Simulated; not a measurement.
# SiH₅ (doublet): one geometry, many settings at distance Si1–H5 along a hydrogen transfer = 1.381 Å

Aim: run SiH₅ (doublet) at one geometry under a spread of methods and options, and see what each costs and gives.

Method: the settings change from run to run; program: unnamed code, Gaussian basis.

10 further runs of the same task are left out: 9 that didn't finish, 1 set aside as unsound or not needed.

### 1 What is computed

The geometry derives from fragments relaxed apart (PBE0/def2-TZVP) and kept rigid, so it is no stationary point. A hydrogen atom is moved between rigid fragments.

6 atoms, charge 0, spin multiplicity 2.

Atoms are counted from 1 here; the program's logs count them from 0.

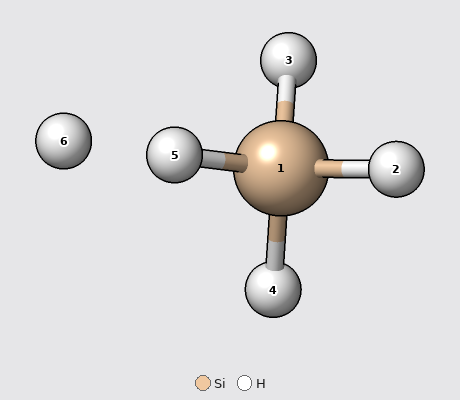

The geometry (silicon light orange, hydrogen white); atoms are numbered from 1 in the order of the file.

### 2 CISDT/STO-3G

in.yaml reads:

```yaml
crystal:
  periodic: [false, false, false]
  atoms:
    - {symbol: Si, position_ang: [-0.082563, 0.000000, 0.000000]}
    - {symbol: H, position_ang: [-0.577435, 1.399708, 0.000000]}
    - {symbol: H, position_ang: [-0.577435, -0.699854, 1.212183]}
    - {symbol: H, position_ang: [-0.577435, -0.699854, -1.212183]}
    - {symbol: H, position_ang: [1.298437, 0.000000, 0.000000]}
    - {symbol: H, position_ang: [2.734437, 0.000000, 0.000000]}
basis:
  gaussian: {orbitals: STO-3G}
magnetization: {spin_polarized: false, initial_magnetization: 1}
hamiltonian: {pseudopotentials: {relativity: none}}
correlation: {active_space: {ras: {orbitals: [9, 1, 4], electrons: 19, max_holes: 3, max_particles: 3}, fixed_orbitals: true}}
```

Started as:

```
$ dft run in.yaml --threads 1 --pin off --events-out ev --progress --plain --max-ram 2393MiB
```

What it wrote:

```text
Functional definition: HF
  name "HF"
  cite "Fock, Z. Phys. 61, 126 (1930) doi:10.1007/BF01340294"
  parent pbe
  exchange = exact_x
  correlation = 0
154 factors; integrals over basis functions are off by at most 3.8e-5 eV
mean field evaluation 1: about -7845.6075 eV, gradient 8.9e0 eV
mean field evaluation 2: about -7845.6339 eV, gradient 8.9e0 eV
mean field evaluation 4: about -7846.7031 eV, gradient 4.5e-1 eV
mean field evaluation 8: about -7846.7028 eV, gradient 2.4e-4 eV
mean field -7846.70283399 eV, -288.3610104631 hartree, gradient 2.6e-6 eV, S^2 0.750000; 0 other end points of the search recorded, 0 dependent functions left out
reference -7846.70283399 eV, -288.3610104631 hartree; 10, 9 occupied and 4, 5 virtual orbitals, 154 factors
state -7848.62338272 eV, -288.4315893269 hartree
Total energy: -7848.62338272 eV, -288.4315893269 hartree
```

Run time: 0.42 s. Hardware: 1 thread of Arm Neoverse V1, shared host.

From the report: 20,897 determinants.

### 3 CCSDT on ROHF/6-31G

Edit in.yaml of step 2 so:

```diff
@@ -10,5 +10,5 @@
 basis:
-  gaussian: {orbitals: STO-3G}
+  gaussian: {orbitals: 6-31G}
 magnetization: {spin_polarized: false, initial_magnetization: 1}
-hamiltonian: {pseudopotentials: {relativity: none}}
-correlation: {active_space: {ras: {orbitals: [9, 1, 4], electrons: 19, max_holes: 3, max_particles: 3}, fixed_orbitals: true}}
+correlation: {method: ccsdt, electrons: outside_noble_gas}
+accuracy: high
```

Same command.

What it wrote, shortened:

```text
Functional definition: HF
  name "HF"
  cite "Fock, Z. Phys. 61, 126 (1930) doi:10.1007/BF01340294"
  parent pbe
[...]
539 factors; integrals over basis functions are off by at most 3.4e-9 eV
[...]
mean field -7936.24910051 eV, -291.6517750610 hartree, gradient 2.8e-8 eV, S^2 0.750000; 0 other end points of the search recorded, 0 dependent functions left out
5 core orbitals not correlated: weight in the atoms' cores, before any rotation towards them, 1.000 or more for the frozen orbitals, at most 0.000 for the correlated occupied ones
reference -7936.24910051 eV, -291.6517750610 hartree; 5, 4 occupied and 13, 14 virtual orbitals, 539 factors
second order -1.68449275 eV of doubles, -0.01688379 eV of singles
cycle   1  -2.13078017 eV  change   -4.3e-1 eV  update   5.4e-2
[...]
cycle  22  -2.37597937 eV  change    1.1e-9 eV  update   1.1e-9
Total energy: -7938.62507989 eV, -291.7390906925 hartree
```

Run time: 1.7 s. Hardware: 1 thread of Arm Neoverse V1, shared host.

From the report: correlation -2.3760 eV; T1 0.013; largest double amplitude 0.04.

### 4 CCSDT(Q)/B on ROHF/6-31G

Edit in.yaml of step 3 so:

```diff
@@ -12,3 +12,5 @@
 magnetization: {spin_polarized: false, initial_magnetization: 1}
-correlation: {method: ccsdt, electrons: outside_noble_gas}
+hamiltonian: {pseudopotentials: {relativity: scalar}}
+correlation: {method: ccsdt_q_b, electrons: valence}
 accuracy: high
+output: {forces: true}
```

The command is unchanged.

What it wrote, shortened:

```text
Functional definition: HF
  name "HF"
  cite "Fock, Z. Phys. 61, 126 (1930) doi:10.1007/BF01340294"
  parent pbe
[...]
539 factors; integrals over basis functions are off by at most 3.4e-9 eV
[...]
mean field -7951.07484038 eV, -292.1966109520 hartree, gradient 2.8e-8 eV, S^2 0.750000; 0 other end points of the search recorded, 0 dependent functions left out
5 core orbitals not correlated: weight in the atoms' cores, before any rotation towards them, 1.000 or more for the frozen orbitals, at most 0.000 for the correlated occupied ones
reference -7951.07484038 eV, -292.1966109520 hartree; 5, 4 occupied and 13, 14 virtual orbitals, 539 factors
second order -1.68562751 eV of doubles, -0.01692118 eV of singles
cycle   1  -2.13243040 eV  change   -4.3e-1 eV  update   5.4e-2
[...]
cycle  22  -2.37816524 eV  change    1.1e-9 eV  update  9.4e-10
perturbative correction -0.00069016 eV, -0.0000253628 hartree
[...]
Total energy: -7953.45369579 eV, -292.2840322756 hartree
Relativity: scalar
Atom 0 at    -0.082563     0.000000     0.000000 Å, force    -2.842969    -0.000004     0.000000 eV/Å
Atom 1 at    -0.577435     1.399708     0.000000 Å, force    -0.206488     0.519884    -0.000000 eV/Å
Atom 2 at    -0.577435    -0.699854     1.212183 Å, force    -0.206487    -0.259940     0.450229 eV/Å
Atom 3 at    -0.577435    -0.699854    -1.212183 Å, force    -0.206487    -0.259940    -0.450229 eV/Å
Atom 4 at     1.298437     0.000000     0.000000 Å, force     2.686734    -0.000000    -0.000000 eV/Å
Atom 5 at     2.734437     0.000000     0.000000 Å, force     0.775696     0.000000    -0.000000 eV/Å
Dipole moment:    -0.030695     0.000000     0.000000 e Å
```

It took 14 s on 1 thread of Arm Neoverse V1, shared host.

From the report: correlation -2.3789 eV; T1 0.013; largest double amplitude 0.04.

### 5 The runs in one table

Where basis and cores are those of an earlier FCI/6-31G run (-7938.6260 eV), and the state is the same kind, the miss against it is given.

```tsv
level	correlated	functions	energy (eV)	from FCI (meV)	time
CISDT/STO-3G	all	14	-7848.6234		0.42 s
CCSDT on ROHF/6-31G	outside noble gas	23	-7938.6251	0.9	1.7 s
CCSDT(Q)/B on ROHF/6-31G (relativity set)	valence	23	-7953.4537		14 s
```

### 6 Results

| quantity | value |
| --- | --- |
| runs | 3 |
| quickest | CISDT/STO-3G, 0.42 s |
| slowest | CCSDT(Q)/B on ROHF/6-31G (relativity set), 14 s |

In words: Total energies in different bases, with other cores or another treatment of relativity can't be set against each other. CCSDT(Q)/B on ROHF/6-31G (relativity set) took 33 times as long as CISDT/STO-3G; the jobs differ in more than the method.
